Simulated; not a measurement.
## Ir$_{3}$O: geometry relaxation (part 1 of 3)

System: Ir$_{3}$O (P6₃22, 8 atoms in the cell).
Method: DFT PBEsol, scalar-relativistic, plane waves, PAW, no spin polarisation.

The structure was made by swapping elements on the sites of another compound; it need not be a known phase. It belongs to a series of runs on one base structure; here: Zr -> Ir on all its sites, cell and atoms relaxed. Figures and captions count atoms from 1; the log counts them from 0 in places.

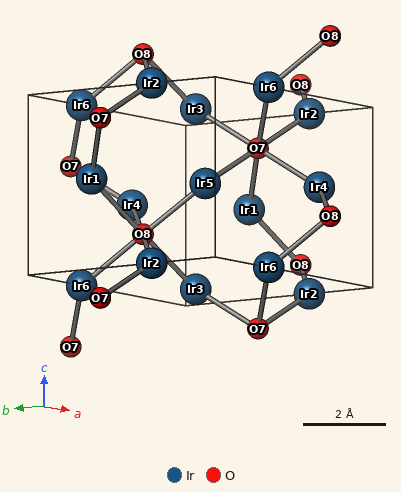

*The structure as given in the input (ball-and-stick view of the cell of the calculation, seen at an oblique angle; bonded neighbours outside the cell are drawn too; atoms are numbered from 1 in the order of the input).*

Near neighbours in the crystal (not all of them lie inside the picture): Ir has 2 O at 1.98 Å; O has 6 Ir at 1.98 Å.

**Summary**

| quantity | value |
| --- | --- |
| outcome | converged |
| space group (tolerance 0.01 Å) | P6₃22 (182) |
| electrons treated | 114 |
| free energy | −71904.6418 eV |
| Fermi energy | 21.076 eV |
| gap on the k-point mesh | none (metallic) |
| pressure | 0.23 GPa |
| final volume | 107.71 Å³ |
| largest force (length of the vector) at the end | 0.001 eV/Å |
| final cell | a = 5.302 Å, b = 5.302 Å, c = 4.424 Å, α = 90.00°, β = 90.00°, γ = 120.00° |
| hardware | 2 threads of Intel Xeon @ 2.50GHz (Skylake/Cascade Lake), 192 GiB of memory available, shared host |
| wall time | 90 s (CPU time 2.9 min) |
| peak memory | 0.51 GiB |

**Notes**

Spin–orbit coupling is left out, which matters for Ir.

**Input file**
```yaml
crystal:
  lattice:
    - [4.9138776838, 0.0, 0.0]
    - [-2.4569388419, 4.2555429053, 0.0]
    - [0.0, 0.0, 4.5375695782]
  atoms:
    - { symbol: Ir, position: [0.0, 0.6605667269, 0.5] }
    - { symbol: Ir, position: [0.0, 0.3394332731, 0.0] }
    - { symbol: Ir, position: [0.6605667269, 0.6605667269, 0.0] }
    - { symbol: Ir, position: [0.6605667269, 0.0, 0.5] }
    - { symbol: Ir, position: [0.3394332731, 0.3394332731, 0.5] }
    - { symbol: Ir, position: [0.3394332731, 0.0, 0.0] }
    - { symbol: O, position: [0.6666666667, 0.3333333333, 0.75] }
    - { symbol: O, position: [0.3333333333, 0.6666666667, 0.25] }
basis:
  ecutwfc: 420
kpoints:
  mp_grid: { grid: [6, 6, 4] }
hamiltonian:
  xc: pbesol
scf:
  occupations: { method: gaussian, width: 0.1 }
output:
  forces: true
  stress: true
  eigenvalues: true
relax:
  adjacent_minimum: "off"
  f_tol: 0.05
  max_steps: 60
  cell: { stress_tol: 0.5 }
```

Command:
```bash
dft run input.yaml --threads 2 --pin off --max-ram 5120MiB --backend cpu --events-out ev --progress --plain --runs-dir out
```

**What the program printed**
```
Engine: dft, x86_64-unknown-linux-gnu
Pseudopotentials: kind: paw
Pseudopotential: Ir, paw, valence charge 17, recommended cutoff 420 eV (normal), Ir.paw
Pseudopotential: O, paw, valence charge 6, recommended cutoff 420 eV (normal), O.paw
Functional definition: PBEsol
  exchange = pbesol_x
  correlation = pbesol_c
Crystal: 8 atoms, lattice volume = 94.886 Å³
Basis set: ecut = 420 eV, 1845 PW (Γ), exchange–correlation on 72×72×64 points (8 copies of the dense FFT grid, shifted against one another)
Bands: 69, of which v1, the nominal top of the filled ones, is band 57 counted from 1 (56 counted from 0)
Symmetry: 12 space group operations
Space group: P6322 (ITA 182), of the structure as read, at distance tolerance 4.6e-5 Å
k-points: 21 of 144 (time reversal used)
Non-local potential: Ir, projectors of the file, l = 0: 3, l = 1: 2, l = 2: 2, l = 3: 1
Non-local potential: O, projectors of the file, l = 0: 2, l = 1: 2, l = 2: 1
PAW form: soft (Blöchl's): semilocal exchange-correlation on the pseudo side does not see the compensation charge
PAW frozen core: Ir, regenerated for the run's functional, and the local potential with it (the file was generated under x = pbe(κ = 0.804, μ = 0.2195149727645171), c = pbe(β = 0.06672455060314922))
PAW frozen core: O, regenerated for the run's functional, and the local potential with it (the file was generated under x = pbe(κ = 0.804, μ = 0.2195149727645171), c = pbe(β = 0.06672455060314922))
PAW one-centre angular grid: Ir, 590 points (default); XC on 64 Gauss nodes
PAW one-centre angular grid: O, 110 points (default); XC on 64 Gauss nodes
Initial density: superposition of atomic densities (neutral atoms: chi_scale 0, normalization atom), corrected by the library's trained network
Initial wavefunctions: pseudopotential atomic-orbital guess
Functional: x = pbesol(κ = 0.804, μ = 0.12345679012345678), c = pbesol(β = 0.046)
SCF iter   1: F=—  HF=-71900.027001 eV  |F-HF|=—  |Δ(HF+E_count)|=         —  Δρ=2.14e-2  dr2=2.29e-1  ethr=1.77e-3  ⟨swp⟩=5.7  Hψ=5108  notcnv=0  defer=10
preconditioner: auto → Kerker (q_TF=auto, 2.813 Å⁻¹)  [metal: Δε(μ)=0.015 eV  Ē_g=8.890 eV  σ=0.100 eV  W_gap=0.08  n_scr=28 (ndim 8)  ℏωp=31.0 eV  f_vac=0.000  D(μ)=9.29/eV (n_scr^D=132)]
SCF iter   2: F=—  HF=-71899.980867 eV  |F-HF|=—  |Δ(HF+E_count)|=   4.61e-2  Δρ=9.93e-3  dr2=4.65e-2  ethr=2.01e-4  ⟨swp⟩=2.0  Hψ=2429  notcnv=0  defer=26
SCF iter   3: F=—  HF=-71899.970716 eV  |F-HF|=—  |Δ(HF+E_count)|=   1.02e-2  Δρ=1.41e-3  dr2=7.53e-4  ethr=4.08e-5  ⟨swp⟩=2.0  Hψ=2001  notcnv=0  defer=26
SCF iter   4: F=—  HF=-71899.970803 eV  |F-HF|=—  |Δ(HF+E_count)|=   8.75e-5  Δρ=2.24e-4  dr2=4.61e-5  ethr=6.61e-7  ⟨swp⟩=2.0  Hψ=2041  notcnv=0  defer=26
SCF iter   5: F=—  HF=-71899.970730 eV  |F-HF|=—  |Δ(HF+E_count)|=   7.29e-5  Δρ=6.22e-5  dr2=4.50e-6  ethr=4.04e-8  ⟨swp⟩=2.0  Hψ=1720  notcnv=0  defer=26
SCF iter   6: F=—  HF=-71899.970729 eV  |F-HF|=—  |Δ(HF+E_count)|=   1.15e-6  Δρ=1.35e-5  dr2=1.57e-7  ethr=3.95e-9  ⟨swp⟩=2.0  Hψ=1816  notcnv=0  defer=26
SCF iter   7: F=-71899.970729 eV  HF=-71899.970729 eV  |F-HF|=3.51e-9  |Δ(HF+E_count)|=   3.57e-8  Δρ=2.39e-6  dr2=5.92e-9  ethr=8.77e-11  ⟨swp⟩=8.7  Hψ=5291  notcnv=0
SCF 1 converged in 7 iterations: F = -71899.970729 eV  dr2 = 5.92e-9
  greatest PAW one-centre occupation: 1.001 electrons in one spin orbital (limit 2), on the Ir atom at site 1 (counted from 0), in its partial waves of l = 1
relax step   1: F+E_penalty+E_count = -71899.97072905 eV  Δ(F+E_penalty+E_count) = +0.000e0 eV  max|allowed force component| = 3.657e0 eV/Å  Δτ_max = 0.0000 Å  P = +42.148 GPa  Ω = 94.886 Å³  (7 SCF iters, dr2 threshold 1.00e-7 eV, accepted)
Crystal: 8 atoms, lattice volume = 103.918 Å³
Basis set: ecut = 420 eV, 2061 PW (Γ), exchange–correlation on 72×72×64 points (8 copies of the dense FFT grid, shifted against one another)
Initial density: handed on by an earlier stage of this run
Initial wavefunctions: those handed on with the density
iter 1 solved again at ethr=5.98e-4 eV; its pass at ethr=3.10e-3 eV (dr2=6.81e-1 eV) is discarded
SCF iter   1: F=—  HF=-71903.213468 eV  |F-HF|=—  |Δ(HF+E_count)|=         —  Δρ=3.07e-2  dr2=6.83e-1  ethr=5.98e-4  ⟨swp⟩=1.2  Hψ=5920  notcnv=0
preconditioner: auto → Kerker (q_TF=auto, 2.771 Å⁻¹)  [metal: Δε(μ)=0.013 eV  Ē_g=7.879 eV  σ=0.100 eV  W_gap=0.07  n_scr=28 (ndim 8)  ℏωp=29.6 eV  f_vac=0.000  D(μ)=13.31/eV (n_scr^D=198)]
SCF iter   2: F=—  HF=-71903.076840 eV  |F-HF|=—  |Δ(HF+E_count)|=   1.37e-1  Δρ=1.57e-2  dr2=2.25e-1  ethr=5.98e-4  ⟨swp⟩=1.0  Hψ=1449  notcnv=0
SCF iter   3: F=—  HF=-71903.011144 eV  |F-HF|=—  |Δ(HF+E_count)|=   6.57e-2  Δρ=2.32e-3  dr2=8.44e-3  ethr=1.98e-4  ⟨swp⟩=2.0  Hψ=2068  notcnv=0
SCF iter   4: F=—  HF=-71903.008761 eV  |F-HF|=—  |Δ(HF+E_count)|=   2.38e-3  Δρ=5.22e-4  dr2=3.57e-4  ethr=7.40e-6  ⟨swp⟩=2.0  Hψ=1968  notcnv=0
SCF iter   5: F=—  HF=-71903.008563 eV  |F-HF|=—  |Δ(HF+E_count)|=   1.98e-4  Δρ=1.26e-4  dr2=1.74e-5  ethr=3.13e-7  ⟨swp⟩=2.0  Hψ=1863  notcnv=0
SCF iter   6: F=—  HF=-71903.008561 eV  |F-HF|=—  |Δ(HF+E_count)|=   2.35e-6  Δρ=3.00e-5  dr2=8.77e-7  ethr=1.53e-8  ⟨swp⟩=2.0  Hψ=1909  notcnv=0
SCF iter   7: F=-71903.008561 eV  HF=-71903.008561 eV  |F-HF|=6.96e-9  |Δ(HF+E_count)|=   1.89e-9  Δρ=5.94e-6  dr2=2.82e-8  ethr=7.02e-10  ⟨swp⟩=5.1  Hψ=4474  notcnv=0
SCF 2 converged in 7 iterations: F = -71903.008561 eV  dr2 = 2.82e-8
  greatest PAW one-centre occupation: 1.000 electrons in one spin orbital (limit 2), on the Ir atom at site 3 (counted from 0), in its partial waves of l = 0
relax step   2: F+E_penalty+E_count = -71903.00856063 eV  Δ(F+E_penalty+E_count) = -3.038e0 eV  max|allowed force component| = 2.081e0 eV/Å  Δτ_max = 0.1168 Å  P = +1.251 GPa  Ω = 103.918 Å³  energy of the carried Pulay correction = -1.669e-2 eV  (7 SCF iters, dr2 threshold 8.00e-7 eV, accepted)
Crystal: 8 atoms, lattice volume = 99.749 Å³
Basis set: ecut = 420 eV, 1953 PW (Γ), exchange–correlation on 72×72×64 points (8 copies of the dense FFT grid, shifted against one another)
iter 1 solved again at ethr=2.10e-3 eV; its pass at ethr=3.10e-3 eV (dr2=2.40e0 eV) is discarded
SCF iter   1: F=—  HF=-71903.526938 eV  |F-HF|=—  |Δ(HF+E_count)|=         —  Δρ=5.18e-2  dr2=2.40e0  ethr=2.10e-3  ⟨swp⟩=1.4  Hψ=7219  notcnv=0
preconditioner: auto → Kerker (q_TF=auto, 2.790 Å⁻¹)  [metal: Δε(μ)=0.050 eV  Ē_g=8.386 eV  σ=0.100 eV  W_gap=0.27  n_scr=28 (ndim 8)  ℏωp=30.2 eV  f_vac=0.000  D(μ)=4.31/eV (n_scr^D=28)]
SCF iter   2: F=—  HF=-71903.084389 eV  |F-HF|=—  |Δ(HF+E_count)|=   4.43e-1  Δρ=2.71e-2  dr2=8.73e-1  ethr=2.10e-3  ⟨swp⟩=2.0  Hψ=1676  notcnv=0
SCF iter   3: F=—  HF=-71902.831812 eV  |F-HF|=—  |Δ(HF+E_count)|=   2.53e-1  Δρ=3.73e-3  dr2=2.87e-2  ethr=7.66e-4  ⟨swp⟩=2.0  Hψ=2329  notcnv=0
SCF iter   4: F=—  HF=-71902.824627 eV  |F-HF|=—  |Δ(HF+E_count)|=   7.18e-3  Δρ=1.07e-3  dr2=1.38e-3  ethr=2.52e-5  ⟨swp⟩=2.0  Hψ=2140  notcnv=0
SCF iter   5: F=—  HF=-71902.824321 eV  |F-HF|=—  |Δ(HF+E_count)|=   3.06e-4  Δρ=2.76e-4  dr2=9.39e-5  ethr=1.21e-6  ⟨swp⟩=2.0  Hψ=1829  notcnv=0
SCF iter   6: F=—  HF=-71902.824269 eV  |F-HF|=—  |Δ(HF+E_count)|=   5.23e-5  Δρ=6.39e-5  dr2=4.23e-6  ethr=8.24e-8  ⟨swp⟩=2.0  Hψ=1835  notcnv=0
SCF iter   7: F=-71902.824269 eV  HF=-71902.824269 eV  |F-HF|=1.13e-7  |Δ(HF+E_count)|=   1.39e-7  Δρ=1.52e-5  dr2=2.95e-7  ethr=7.02e-10  ⟨swp⟩=8.3  Hψ=5668  notcnv=0
SCF 3 converged in 7 iterations: F = -71902.824269 eV  dr2 = 2.95e-7
  greatest PAW one-centre occupation: 1.000 electrons in one spin orbital (limit 2), on the Ir atom at site 5 (counted from 0), in its partial waves of l = 0
relax step   3: F+E_penalty+E_count = -71902.82426861 eV  Δ(F+E_penalty+E_count) = +1.843e-1 eV  max|allowed force component| = 3.909e0 eV/Å  Δτ_max = 0.1938 Å  P = +32.128 GPa  Ω = 99.749 Å³  energy of the carried Pulay correction = -9.175e-3 eV  (7 SCF iters, dr2 threshold 8.00e-7 eV, rejected (line search))
Crystal: 8 atoms, lattice volume = 104.743 Å³
Basis set: ecut = 420 eV, 2085 PW (Γ), exchange–correlation on 72×72×64 points (8 copies of the dense FFT grid, shifted against one another)
iter 1 solved again at ethr=8.86e-4 eV; its pass at ethr=3.10e-3 eV (dr2=1.01e0 eV) is discarded
SCF iter   1: F=—  HF=-71904.280531 eV  |F-HF|=—  |Δ(HF+E_count)|=         —  Δρ=3.07e-2  dr2=1.02e0  ethr=8.86e-4  ⟨swp⟩=1.3  Hψ=5940  notcnv=0
preconditioner: auto → Kerker (q_TF=auto, 2.767 Å⁻¹)  [metal: Δε(μ)=0.032 eV  Ē_g=7.701 eV  σ=0.100 eV  W_gap=0.18  n_scr=28 (ndim 8)  ℏωp=29.5 eV  f_vac=0.000  D(μ)=10.19/eV (n_scr^D=132)]
SCF iter   2: F=—  HF=-71904.114175 eV  |F-HF|=—  |Δ(HF+E_count)|=   1.66e-1  Δρ=1.67e-2  dr2=3.98e-1  ethr=8.86e-4  ⟨swp⟩=2.0  Hψ=1588  notcnv=0
SCF iter   3: F=—  HF=-71904.007596 eV  |F-HF|=—  |Δ(HF+E_count)|=   1.07e-1  Δρ=2.43e-3  dr2=1.11e-2  ethr=3.49e-4  ⟨swp⟩=2.0  Hψ=2266  notcnv=0
SCF iter   4: F=—  HF=-71904.005156 eV  |F-HF|=—  |Δ(HF+E_count)|=   2.44e-3  Δρ=6.05e-4  dr2=6.01e-4  ethr=9.70e-6  ⟨swp⟩=2.3  Hψ=2165  notcnv=0  defer=1
SCF iter   5: F=—  HF=-71904.005015 eV  |F-HF|=—  |Δ(HF+E_count)|=   1.41e-4  Δρ=1.49e-4  dr2=2.67e-5  ethr=5.27e-7  ⟨swp⟩=2.0  Hψ=1881  notcnv=0  defer=1
SCF iter   6: F=—  HF=-71904.004934 eV  |F-HF|=—  |Δ(HF+E_count)|=   8.13e-5  Δρ=3.23e-5  dr2=9.61e-7  ethr=2.34e-8  ⟨swp⟩=2.0  Hψ=1876  notcnv=0  defer=1
SCF iter   7: F=—  HF=-71904.004921 eV  |F-HF|=—  |Δ(HF+E_count)|=   1.33e-5  Δρ=7.77e-6  dr2=7.66e-8  ethr=8.43e-10  ⟨swp⟩=2.2  Hψ=1902  notcnv=0  defer=1
SCF iter   8: F=-71904.004921 eV  HF=-71904.004921 eV  |F-HF|=2.56e-9  |Δ(HF+E_count)|=   1.04e-8  Δρ=1.92e-6  dr2=5.05e-9  ethr=7.02e-12  ⟨swp⟩=7.4  Hψ=5256  notcnv=0
SCF 4 converged in 8 iterations: F = -71904.004921 eV  dr2 = 5.05e-9
relax step   4: F+E_penalty+E_count = -71904.00492070 eV  Δ(F+E_penalty+E_count) = -9.964e-1 eV  max|allowed force component| = 1.299e0 eV/Å  Δτ_max = 0.0871 Å  P = -0.332 GPa  Ω = 104.743 Å³  energy of the carried Pulay correction = -1.814e-2 eV  (8 SCF iters, accepted)
Crystal: 8 atoms, lattice volume = 104.867 Å³
Basis set: ecut = 420 eV, 2073 PW (Γ), exchange–correlation on 72×72×64 points (8 copies of the dense FFT grid, shifted against one another)
iter 1 solved again at ethr=3.61e-4 eV; its pass at ethr=3.10e-3 eV (dr2=4.12e-1 eV) is discarded
SCF iter   1: F=—  HF=-71904.567604 eV  |F-HF|=—  |Δ(HF+E_count)|=         —  Δρ=2.45e-2  dr2=4.19e-1  ethr=3.61e-4  ⟨swp⟩=1.3  Hψ=6080  notcnv=0
preconditioner: auto → Kerker (q_TF=auto, 2.767 Å⁻¹)  [metal: Δε(μ)=0.012 eV  Ē_g=7.820 eV  σ=0.100 eV  W_gap=0.07  n_scr=28 (ndim 8)  ℏωp=29.5 eV  f_vac=0.000  D(μ)=6.34/eV (n_scr^D=70)]
SCF iter   2: F=—  HF=-71904.490707 eV  |F-HF|=—  |Δ(HF+E_count)|=   7.69e-2  Δρ=1.26e-2  dr2=1.41e-1  ethr=3.61e-4  ⟨swp⟩=1.0  Hψ=1449  notcnv=0
SCF iter   3: F=—  HF=-71904.451516 eV  |F-HF|=—  |Δ(HF+E_count)|=   3.92e-2  Δρ=1.58e-3  dr2=5.27e-3  ethr=1.24e-4  ⟨swp⟩=2.0  Hψ=2051  notcnv=0
SCF iter   4: F=—  HF=-71904.450181 eV  |F-HF|=—  |Δ(HF+E_count)|=   1.34e-3  Δρ=4.54e-4  dr2=3.12e-4  ethr=4.63e-6  ⟨swp⟩=2.0  Hψ=2017  notcnv=0
SCF iter   5: F=—  HF=-71904.450008 eV  |F-HF|=—  |Δ(HF+E_count)|=   1.72e-4  Δρ=1.21e-4  dr2=1.93e-5  ethr=2.74e-7  ⟨swp⟩=2.0  Hψ=1919  notcnv=0
SCF iter   6: F=—  HF=-71904.450007 eV  |F-HF|=—  |Δ(HF+E_count)|=   1.90e-6  Δρ=3.03e-5  dr2=9.44e-7  ethr=1.70e-8  ⟨swp⟩=2.0  Hψ=1890  notcnv=0
SCF iter   7: F=-71904.450007 eV  HF=-71904.450007 eV  |F-HF|=1.10e-8  |Δ(HF+E_count)|=   5.49e-8  Δρ=6.43e-6  dr2=4.62e-8  ethr=7.02e-10  ⟨swp⟩=5.2  Hψ=5059  notcnv=0
SCF 5 converged in 7 iterations: F = -71904.450007 eV  dr2 = 4.62e-8
relax step   5: F+E_penalty+E_count = -71904.45000659 eV  Δ(F+E_penalty+E_count) = -4.451e-1 eV  max|allowed force component| = 2.385e-1 eV/Å  Δτ_max = 0.0769 Å  P = +5.708 GPa  Ω = 104.867 Å³  energy of the carried Pulay correction = -1.835e-2 eV  (7 SCF iters, dr2 threshold 8.00e-7 eV, accepted)
Crystal: 8 atoms, lattice volume = 106.472 Å³
iter 1 solved again at ethr=3.07e-5 eV; its pass at ethr=3.10e-3 eV (dr2=3.50e-2 eV) is discarded
```
